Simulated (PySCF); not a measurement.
# H2CO (formaldehyde): MP2/STO-3G

Aim: the vertical ionisation energy of H2CO (formaldehyde) at MP2/STO-3G, from 2 runs. Input form: a Python script.

The calculation is run with PySCF 2.14.0.

6 further runs of the same task are left out: 6 set aside as unsound or not needed.

**Measured values to compare with.**

NIST CCCBDB quotes, for the gas: vertical ionisation energy 10.88 eV.

How close the calculation comes is told below.

### 1 Starting point

H2CO: 4 atoms, total charge 0, spin state singlet. SMILES: `C=O`. The coordinates come from a PBE0-D4/def2-TZVP relaxation.

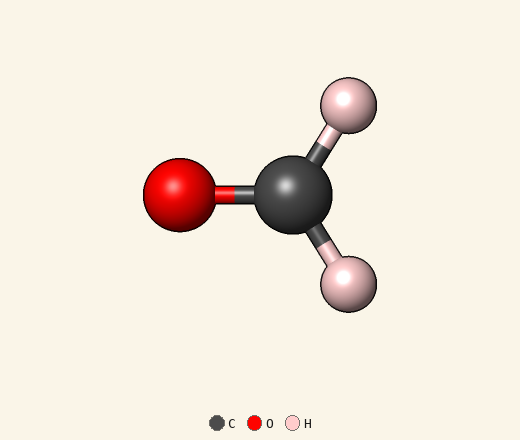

The structure, seen from a chosen angle (carbon dark grey, oxygen red, hydrogen pink).

### 2 The energy at MP2/STO-3G

run.py reads:

```python
from pyscf import gto, mp

system = gto.Mole()
system.atom = [
    ('C', (-0.002800, -0.002200, -0.003300)),
    ('O', (0.692000, 0.544400, 0.801300)),
    ('H', (-0.544800, 0.559700, -0.790500)),
    ('H', (-0.144300, -1.101900, -0.007500)),
]
system.charge = 0
system.basis = 'sto-3g'
system.max_memory = 1860
system.verbose = 3
system.build()

mf = system.RHF()
mf.conv_tol = 1e-10
mf.kernel()
if not mf.converged:
    mf = mf.newton().run(mf.mo_coeff, mf.mo_occ)

pt = mp.MP2(mf, frozen=2).run()
etot = pt.e_tot
print(f'total energy: {etot:.8f} hartree')
```

Started as:

```bash
$ OMP_NUM_THREADS=1 python run.py
```

What it wrote:

```text
converged SCF energy = -112.353177641695
E(RMP2) = -112.467612848148  E_corr = -0.114435206453008
E(SCS-RMP2) = -112.472987423252  E_corr = -0.119809781557151
total energy: -112.46761285 hartree
```

It took 0.54 s on 1 thread of Arm Neoverse V2, shared host; peak memory 0.12 GiB.

### 3 The doublet cation

calc.py reads:

```python
from pyscf import gto, scf, mp

mol = gto.M(
    atom=[
    ('C', (-0.002800, -0.002200, -0.003300)),
    ('O', (0.692000, 0.544400, 0.801300)),
    ('H', (-0.544800, 0.559700, -0.790500)),
    ('H', (-0.144300, -1.101900, -0.007500)),
],
    verbose=3,
    spin=1,
    max_memory=1860,
    charge=1,
    basis='sto-3g',
)

mf = scf.UHF(mol)
mf.conv_tol = 1e-10
mf.kernel()
if not mf.converged:
    mf = mf.newton().run(mf.mo_coeff, mf.mo_occ)

pt = mp.MP2(mf, frozen=2).run()
e_tot = pt.e_tot
print('E(%s) = %.9f' % ('MP2', e_tot))
```

Started as:

```bash
$ OMP_NUM_THREADS=1 python calc.py
```

What it wrote:

```text
converged SCF energy = -112.081109051489  <S^2> = 0.84293741  2S+1 = 2.0908729
E(UMP2) = -112.168983521565  E_corr = -0.0878744700762413
E(SCS-UMP2) = -112.171270437915  E_corr = -0.0901613864256967
E(MP2) = -112.168983522
```

It took 0.52 s on 1 thread of Arm Neoverse V2, shared host; peak memory 0.12 GiB.

### 4 Results

Level: MP2/STO-3G, 2 core orbitals frozen.

```
                                                                  quantity          value
                                                singlet H2CO: total energy  -112.46761 Eh
                        singlet H2CO: dipole moment (Hartree–Fock density)         1.50 D
                         singlet H2CO: HOMO energy (Hartree–Fock orbitals)       -9.58 eV
                         singlet H2CO: LUMO energy (Hartree–Fock orbitals)        7.91 eV
                       singlet H2CO: HOMO–LUMO gap (Hartree–Fock orbitals)       17.49 eV
                 singlet H2CO: correlation energy (2 core orbitals frozen)     -114.4 mEh
                                              doublet cation: total energy  -112.16898 Eh
doublet cation: HOMO energy (Hartree–Fock orbitals) (highest over α and β)      -23.51 eV
 doublet cation: LUMO energy (Hartree–Fock orbitals) (lowest over α and β)       -5.27 eV
               doublet cation: correlation energy (2 core orbitals frozen)      -87.9 mEh
                         doublet cation: ⟨S²⟩ of the reference determinant          0.843
                        vertical ionisation energy (to the doublet cation)       8.126 eV
```

What this shows: Removing an electron at fixed nuclei costs 8.13 eV (187 kcal/mol). The measured vertical value is 10.88 eV (NIST CCCBDB): this level is 2.75 eV (25 %) too low. In a minimal basis such a difference can be off by several eV, whatever the method.
